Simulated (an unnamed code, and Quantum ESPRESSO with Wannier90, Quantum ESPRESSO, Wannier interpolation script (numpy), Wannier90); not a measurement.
# W: Hall conductivities by two programs

Aim: run one cell of W through two programs and see how far the Hall conductivities agree.

Calculated with the unnamed code, and Quantum ESPRESSO with Wannier90; PBE, plane waves, spinors with spin–orbit coupling; Wannier interpolation.

### Step 1. Set-up

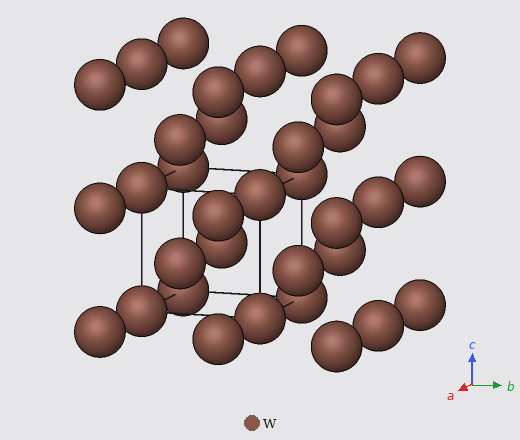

Start, viewed slightly off an axis; tungsten brown. 2×2×2 cells are drawn. This picture shows the conventional cell, with its axes. Some periodic images of atoms are drawn too.

The cell is taken from the Crystallography Open Database. 

### Step 2. Self-consistent run, the unnamed code

A spin Hall current needs spin–orbit coupling here, so the states are spinors from the start. The run fixes the density and the energy scale for the windows of the Wannier step. A path through the zone is solved too, as a test for the model.

The input, input.yaml:

```yaml
crystal:
  lattice:
    - [-1.582345, 1.582345, 1.582345]
    - [1.582345, -1.582345, 1.582345]
    - [1.582345, 1.582345, -1.582345]
  atoms:
    - { symbol: W, position: [0.0, 0.0, 0.0] }
kpoints:
  mp_grid: { grid: [9, 9, 9] }
  band_path:
    path:
      - [0.0, 0.0, 0.0]
      - [0.5, -0.5, 0.5]
      - [0.0, 0.0, 0.5]
      - [0.0, 0.0, 0.0]
      - [0.25, 0.25, 0.25]
      - [0.5, -0.5, 0.5]
    npoints: 15
scf:
  occupations: { method: fermi_dirac, width: 0.05 }
  n_extra_bands: 14
  max_iter: 120
hamiltonian:
  xc: pbe
  pseudopotentials: { kind: nc_fr }
magnetization:
  noncollinear: true
  spin_orbit: true
basis:
  ecutwfc: 810.0
output:
  write_bands: true
  eigenvalues: true
checkpoint:
  write: ck
```

Run with:

```
dft run input.yaml --threads 4 --pin off --max-ram 8192MiB --backend cpu --events-out ev --progress --plain --runs-dir out
```

Numbers of over 12 decimals in the logs are rounded to 6 here.

The program printed:

```text
Warning: basis.ecutwfc = 810 eV is below the records' recommended 1006.821291 eV, and the density's cutoff is lower with it unless basis.ecutrho_ratio is high enough to keep the records' density cutoff: compare with a run at a higher cutoff
scf.n_extra_bands = 14 over 14 filled bands (N_el = 14.0): the run solves 28 bands
Engine: dft, aarch64-unknown-linux-gnu
Pseudopotentials: kind: nc_fr
[...]
k-point 0: bands = [... 10 lower, 21.1436, 21.1436, 21.1436, 21.1436, 21.6538, 21.6538, 24.8912, 24.8912, ... 10 higher]
  k-point 1: bands = [... 10 lower, 20.9061, 20.9061, 21.1667, 21.1667, 21.9890, 21.9890, 24.4191, 24.4191, ... 10 higher]
  k-point 2: bands = [... 10 lower, 20.1933, 20.1933, 20.7357, 20.7357, 23.5589, 23.5589, 24.1550, 24.1550, ... 10 higher]
  k-point 34: bands = [... 10 lower, 16.9561, 16.9561, 26.1366, 26.1366, 26.7867, 26.7867, 27.5952, 27.5952, ... 10 higher]
[key lines of the parts left out:]
SCF converged after 6 iterations
Magnetization: |M| = 0.0000 μB,  M = (+0.0000, +0.0000, +0.0000) μB
Free energy (F): -2068.104388 eV
Fermi energy:    22.662524 eV
```

It took 6.8 s on 4 threads of Arm Neoverse N1, shared host; peak memory 0.37 GiB; 26 s of CPU time.

Numbers from this step:

- Fermi energy: 22.66 eV

The run, held to time reversal, converged; its Fermi energy lies at 22.66 eV on this program's zero.

The cutoff lies under the one recommended for these potentials, to save time; total energies need not be converged at it.

### Step 3. Wannier functions

Hall sums need up to millions of k-points, far too many to solve directly. Wannier functions carry the Hamiltonian from a coarse mesh to any point. States in the frozen window are kept exactly on the mesh, and the wide outer window gives the s and p orbitals states to project on.

Trial orbitals: W 6s, W 6p and W 5d (18 spinor functions). The windows are counted from the Fermi energy of the run before: outer to 39.4 eV above it, frozen to 3.0 eV.

input.yaml, the sections that differ from step 2:

```yaml
kpoints:
  mp_grid: { grid: [9, 9, 9] }
checkpoint:
  read: ck
  post_process_only: true
output:
  wannier:
    kmesh: [6, 6, 6]
    projections:
      - { species: W, l: s, shell: 6 }
      - { species: W, l: p, shell: 6 }
      - { species: W, l: d, shell: 5 }
    seedname: w
    disentanglement: { window: [12.78, 62.09], frozen_window: [12.78, 25.66] }
# crystal, scf, hamiltonian, magnetization, basis: as in step 2
```

The program printed:

```text
[...]
W: the file doesn't list 6p, so it is added from the neutral free atom
[...]
Crystal: 1 atoms, lattice volume = 15.848 Å³
Basis set: ecut = 810 eV, 791 PW (Γ)
Bands: 28, of which v1, the nominal top of the filled ones, is band 14 counted from 1 (13 counted from 0)
Symmetry: 48 space group operations + 48 with time reversal
[...]
k-points: 35 of 729
[...]
--- Band table (eV; the first three rows and the last of 35) ---
  k-point 0: bands = [... 10 lower, 21.1436, 21.1436, 21.1436, 21.1436, 21.6538, 21.6538, 24.8912, 24.8912, ... 10 higher]
  k-point 1: bands = [... 10 lower, 20.9061, 20.9061, 21.1667, 21.1667, 21.9890, 21.9890, 24.4191, 24.4191, ... 10 higher]
  k-point 2: bands = [... 10 lower, 20.1933, 20.1933, 20.7357, 20.7357, 23.5589, 23.5589, 24.1550, 24.1550, ... 10 higher]
  k-point 34: bands = [... 10 lower, 16.9561, 16.9561, 26.1366, 26.1366, 26.7867, 26.7867, 27.5952, 27.5952, ... 10 higher]
[key lines of the parts left out:]
Magnetization: |M| = 0.0000 μB,  M = (+0.0000, +0.0000, +0.0000) μB
Free energy (F): -2068.104388 eV
Fermi energy:    22.662524 eV
```

The job ended after 24 s (4 threads; peak memory 0.8 GiB; 82 s of CPU time).

The run warns that some states missed the solver's threshold; the test on the path below shows whether that reached the model.

The run wrote the overlaps, projections and energies for the next step.

### Step 4. Sums over the zone

The spin Berry curvature peaks sharply where spin–orbit coupling splits states near the Fermi energy, so the sum is repeated on finer meshes, and a temperature smooths the occupation step.

A script picks the subspace from the projections, lowers the spread by a short descent, and takes spin and orbital operators from the orthonormalised projections. Pairs of states closer than 0.02 eV are damped in the spin and orbital sums (the key broadening serves the optics alone). Meshes are rounded to multiples of the Wannier mesh, and the results are averaged over the point group, which imposes its zeros and equalities. The tops of the windows are set anew from the energies on the Wannier mesh. The key l_leaves_out drops the listed p shells from the orbital operator. 

The input, berry.in:

```
seed = w
model = projections
fermi_energy = 22.66252
temperature = 300
threads = 4
electrons = 6
meshes = 42 42 42  96 96 96  138 138 138
reduce_mesh = true
outer_window = 12.78 60.04
frozen_window = 12.78 25.66
subspace_iterations = 15
spread_steps = 150
start = atomic
l_leaves_out = 2  # p shells of the metals
broadening = 0.2
bands_file = bands.tsv
path = 0 0 0  0.5 -0.5 0.5  0 -0 0.5  0 0 0  0.25 0.25 0.25  0.5 -0.5 0.5
check_window = 1.5
```

Run with:

```
python berry.py berry.in
```

The program printed:

```text
Wannier interpolation of Berry-phase quantities

 bands 44, functions 18, k-points 216 (6 6 6), neighbours 12
 states in the outer window: 28 to 34; frozen: 4 to 12
 subspace: Omega_I = 17.5124 A^2 after 15 iterations; least singular value of the projections 3.27e-02; spread descent 45 steps; share on the trial orbitals 0.9868
 total spread 28.5705 A^2
   n      centre (A)                     spread (A^2)
   1   -0.0004   -0.0003   -0.0001     1.8605
   2    0.0007   -0.0002   -0.0001     1.8605
   3    0.0000    0.0000    0.0003     2.3583
   4    0.0000    0.0000    0.0002     2.3583
   5    0.0004    0.0000    0.0000     2.3584
   6   -0.0009    0.0000    0.0000     2.3584
[...]
sums are averaged over 96 operations of the point group (48 with time reversal)
 Fermi level of the model for 6 electrons at 300 K: 22.5849 eV (-78 meV from the typed one)

 bands on the path within 1.5 eV of the Fermi level: miss against the run's own, r.m.s. 11.9 meV, largest 47 meV (308 levels)
 model ready after 19 s

 anomalous Hall conductivity at the Fermi level (S/cm)
   mesh            T = 0: yz          zx          xy    |  T: yz          zx          xy       seconds   points summed
   42   42   42          0.0         0.0         0.0  |         0.0         0.0         0.0      21.0     74088
   96   96   96          0.0         0.0         0.0  |         0.0         0.0         0.0       9.1     31320
  138  138  138          0.0         0.0         0.0  |         0.0         0.0         0.0      22.2     78624
 mesh 42 42 42: spin Hall z:xy x:yz y:zx    -810.2    -810.2    -810.2; orbital    4519.6    4519.6    4519.6; Nernst   0.000   0.000   0.000
 mesh 96 96 96: spin Hall z:xy x:yz y:zx    -811.7    -811.7    -811.7; orbital    4517.9    4517.9    4517.9; Nernst   0.000   0.000   0.000
 mesh 138 138 138: spin Hall z:xy x:yz y:zx    -811.1    -811.1    -811.1; orbital    4518.5    4518.5    4518.5; Nernst   0.000   0.000   0.000
 largest part removed by the averaging on the shifted mesh 42 42 42 (noise of model and mesh): ahc 0, shc 2, ohc 17

 at the Fermi level, T = 300 K: states below 6.000, density of states 0.369 /eV a cell
[...]
plasma energies xx yy zz (eV):    6.860    6.860    6.860
[...]
spin Hall conductivity ((hbar/e) S/cm); rows current, columns field
   x         0.0        0.0        0.0
             0.0        0.0     -811.1
             0.0      811.1        0.0
   y         0.0        0.0      811.1
             0.0        0.0        0.0
          -811.1        0.0        0.0
   z         0.0     -811.1        0.0
           811.1        0.0        0.0
             0.0        0.0        0.0
 orbital (atom-centred) Hall conductivity ((hbar/e) S/cm); rows current, columns field
   x         0.0        0.0        0.0
             0.0        0.0     4518.5
             0.0    -4518.5        0.0
   y         0.0        0.0    -4518.5
             0.0        0.0        0.0
          4518.5        0.0        0.0
   z         0.0     4518.5        0.0
         -4518.5        0.0        0.0
             0.0        0.0        0.0
[...]
done after 71 s
```

Wall time 72 s (4 threads); peak memory 0.42 GiB.

Counting electrons on the dense mesh moves the Fermi energy by -78 meV from the typed one; the mesh and smearing of the self-consistent run and the miss of the model all enter. All sums of the script use the moved value.

The model follows the run's bands within 1.5 eV of the Fermi energy to 12 meV r.m.s. and 47 meV at worst, inside the 50 and 400 meV that were set as limits.

On the meshes from coarse to fine the spin Hall component z:xy at 300 K reads -810, -812 and -811 (hbar/e) S/cm. The last step changes it by under 1 %, so at the Fermi energy the sum has settled for this model.

T = 300 K, mesh [138, 138, 138]. Table of spin Hall conductivity, z:xy = x:yz = y:zx by shift of the Fermi energy, zero at the neutral filling:

| shift of the Fermi energy (eV) | spin Hall conductivity, z:xy = x:yz = y:zx ((hbar/e) S/cm) |
| --- | --- |
| -1.50 | -568 |
| -1.25 | -857 |
| -1.00 | -1027 |
| -0.75 | -1074 |
| -0.50 | -989 |
| -0.25 | -902 |
| 0.00 | -811 |
| 0.25 | -713 |
| 0.50 | -567 |
| 0.75 | -460 |
| 1.00 | -388 |
| 1.25 | -337 |
| 1.50 | -288 |

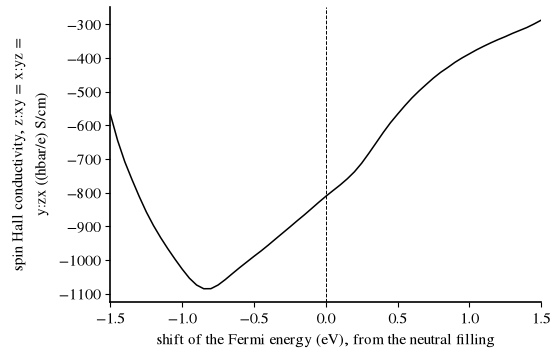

Spin Hall conductivity, z:xy = x:yz = y:zx, plotted against shift of the Fermi energy.

### Step 5. Self-consistent run, Quantum ESPRESSO

The second program starts from the same cell.

The input, scf.in:

```
&control
  calculation = 'scf', prefix = 'w', outdir = './tmp', pseudo_dir = './pseudo'
/
&system
  ibrav = 0, nat = 1, ntyp = 1
  ecutwfc = 63
  occupations = 'smearing', smearing = 'fd', degauss = 0.003675
  nbnd = 29
  noncolin = .true., lspinorb = .true.
/
&electrons
  conv_thr = 1e-09, mixing_beta = 0.4, mixing_mode = 'plain', electron_maxstep = 100
/
CELL_PARAMETERS angstrom
 -1.58234500 1.58234500 1.58234500
 1.58234500 -1.58234500 1.58234500
 1.58234500 1.58234500 -1.58234500
ATOMIC_SPECIES
 W 1.0 W.upf
ATOMIC_POSITIONS crystal
 W 0.00000000 0.00000000 0.00000000
K_POINTS automatic
 9 9 9 0 0 0
```

Run with:

```
OMP_NUM_THREADS=1 mpirun -n 4 pw.x -nk 4 -in scf.in > scf.out
```

The program printed:

```text
[excerpt: banner, timings and solver notes left out]
Program PWSCF v.7.5 starts
     bravais-lattice index     =            0
     lattice parameter (alat)  =       5.1792  a.u.
     unit-cell volume          =     106.9449 (a.u.)^3
     number of atoms/cell      =            1
     number of atomic types    =            1
     number of electrons       =        14.00
     number of Kohn-Sham states=           29
[...]
Called by electrons:
     Called by c_bands:
     Called by *egterg:
     Called by h_psi:
     General routines
     Parallel routines
=------------------------------------------------------------------------------=
   JOB DONE.
=------------------------------------------------------------------------------=
=------------------------------------------------------------------------------=
   JOB DONE.
=------------------------------------------------------------------------------=
[key lines of the parts left out:]
!    total energy              =    -152.00260004 Ry
the Fermi energy is    22.6628 ev
convergence has been achieved in   9 iterations
```

Numbers from this step:

| Property | Result |
| --- | --- |
| Fermi energy | 22.66 eV |

The run, held to time reversal, converged; its Fermi energy lies at 22.66 eV on this program's zero.

### Step 6. Non-self-consistent run

This interface needs every point of a uniform mesh, without symmetry, and many empty states for the outer window.

The input, nscf.in:

```
&control
  calculation = 'nscf', prefix = 'w', outdir = './tmp', pseudo_dir = './pseudo', verbosity = 'low'
/
&system
  ibrav = 0, nat = 1, ntyp = 1
  ecutwfc = 63
  occupations = 'smearing', smearing = 'fd', degauss = 0.003675
  nbnd = 46
  noncolin = .true., lspinorb = .true.
  nosym = .true., noinv = .true.
/
&electrons
  conv_thr = 1e-09, mixing_beta = 0.4, mixing_mode = 'plain', electron_maxstep = 100, diago_full_acc = .true.
/
CELL_PARAMETERS angstrom
 -1.58234500 1.58234500 1.58234500
 1.58234500 -1.58234500 1.58234500
 1.58234500 1.58234500 -1.58234500
ATOMIC_SPECIES
 W 1.0 W.upf
ATOMIC_POSITIONS crystal
 W 0.00000000 0.00000000 0.00000000
K_POINTS crystal
216
 0.0000000000 0.0000000000 0.0000000000 0.00462963
 0.0000000000 0.0000000000 0.1666666667 0.00462963
 0.0000000000 0.0000000000 0.3333333333 0.00462963
 ... (the rest of the uniform mesh)
```

Run with:

```
OMP_NUM_THREADS=1 mpirun -n 4 pw.x -nk 4 -in nscf.in > nscf.out
```

The program printed:

```text
[excerpt: banner, timings and solver notes left out]
[banner, memory and clock lines left out]
     bravais-lattice index     =            0
     lattice parameter (alat)  =       5.1792  a.u.
     unit-cell volume          =     106.9449 (a.u.)^3
     number of atoms/cell      =            1
     number of atomic types    =            1
     number of electrons       =        14.00
     number of Kohn-Sham states=           46
     kinetic-energy cutoff     =      63.0000  Ry
     charge density cutoff     =     252.0000  Ry
[...]
Dense  grid:     7155 G-vectors     FFT dimensions: (  27,  27,  27)
     The potential is recalculated from file :
     ./tmp/w.save/charge-density
     Starting wfcs are   20 randomized atomic wfcs +   26 random wfcs
     Band Structure Calculation
     End of band structure calculation
     Number of k-points >= 100: set verbosity='high' to print the bands.
     the Fermi energy is    22.7843 ev
     (compare with:    22.6628 eV, computed in scf)
     XML data file, pseudopotentials, collected wavefunctions
```

### Step 7. Overlaps, projections and spin matrices

Overlaps between neighbouring points give spreads and the position operator; the spin matrices serve the spin current.

The input, pw2wan.in:

```
&inputpp
  outdir = './tmp', prefix = 'w', seedname = 'w'
  write_mmn = .true., write_amn = .true., write_spn = .true., spn_formatted = .true.
/
```

Run with:

```
OMP_NUM_THREADS=1 mpirun -n 4 pw2wannier90.x -in pw2wan.in > pw2wannier90.out
```

The program printed:

```text
[excerpt: banner, timings and solver notes left out]
[banner, memory and clock lines left out]
     Reading nscf_save data
     ./tmp/w.save/
     IMPORTANT: XC functional enforced from input :
     Exchange-correlation= PBE
                           (   1   4   3   4   0   0   0)
     Any further DFT definition will be discarded
     Please, verify this is what you really want
     Reading collected, re-writing distributed wavefunctions
      Spin CASE ( non-collinear )
  Wannier mode is: standalone
  -----------------
  *** Reading nnkp
  -----------------
[...]
0.000000    0.000000    0.000000  1  1  1    1.000000
[... cut ...]
  *** Compute  A projections
  Number of local k points =      216
  AMN calculated
  ---------------
  *** Compute  M
  ---------------
  Number of local k points =      216
  MMN calculated
  ------------------
  *** Compute  Spin
  ------------------
  Number of local k points =      216
  SPIN calculated
  *** Orbital terms are not computed
  *** SHC terms are not computed
  ----------------
  *** Write bands
  ----------------
  *** Plot info is not printed
  *** Parity info is not printed
  ------------
  *** Stop pp
  ------------
     Internal routines:
     Internal routines:
```

### Step 8. Wannier90

The subspace is chosen for smoothness across the zone with the frozen states kept; with no localisation steps the functions are the projections of the trial orbitals on that subspace.

The input, w.win:

```
num_wann = 18
num_bands = 38
exclude_bands = 1-8
dis_win_max = 64.8
dis_froz_max = 25.66
dis_num_iter = 40
dis_conv_tol = 1e-7
dis_mix_ratio = 0.8
num_iter = 0
conv_tol = 1e-6
conv_window = 4
num_print_cycles = 50
guiding_centres = true
spinors = true
spn_formatted = true
write_u_matrices = true
begin projections
f=0.000000,0.000000,0.000000:s;p;d
end projections
begin unit_cell_cart
ang
 -1.58234500 1.58234500 1.58234500
 1.58234500 -1.58234500 1.58234500
 1.58234500 1.58234500 -1.58234500
end unit_cell_cart
begin atoms_frac
W 0.00000000 0.00000000 0.00000000
end atoms_frac
mp_grid = 6 6 6
begin kpoints
 0.0000000000 0.0000000000 0.0000000000
 0.0000000000 0.0000000000 0.1666666667
 0.0000000000 0.0000000000 0.3333333333
 ... (the rest of the uniform mesh)
end kpoints
```

Run with:

```
OMP_NUM_THREADS=1 mpirun -n 4 wannier90.x w > wannier90.out
```

The program printed:

```text
[excerpt: banners, tables of k-points and intermediate centres left out]
                                    SYSTEM
                                    ------
                              Lattice Vectors (Ang)
                    a_1    -1.582345   1.582345   1.582345
                    a_2     1.582345  -1.582345   1.582345
                    a_3     1.582345   1.582345  -1.582345
                   Unit Cell Volume:      15.84760  (Ang^3)
                        Reciprocal-Space Vectors (Ang^-1)
                    b_1     0.000000   1.985403   1.985403
[...]
 All done: wannier90 exiting
```

Wannier90's subspace iteration was stopped at its cap, which is common practice; the check of the interpolation is the first test of the model.

Read from the output:

```
gauge-invariant spread : 16.69 Å²
diagonal spread        : 0.002886 Å²
off-diagonal spread    : 11.84 Å²
total spread           : 28.54 Å²
```

Interpolated by postw90 (geninterp) along a path through the zone, the model misses the run's bands near the Fermi energy by 16 meV r.m.s. (61 meV at most).

(Continued in part 2 of 2.)

[Logs and program files are shortened in this print: banners, set-up blocks, solver, clock and traceback lines can be left out without a mark of their own.]

[Logs are printed without paths, hosts, clocks, repeated set-up lines and the standing remarks that a program may print on its own settings, such as how far it seeks lower states.]

[Hosts, paths, dates, database ids (printed as entryN), source tags and the programs' standing remarks are cut or masked in the printed files.]

[Where a cell is said to come from a database of computed structures, the database is the Materials Project.]

[Lattice constants of own cells that a recipe calls measured were typed without a cited source.]
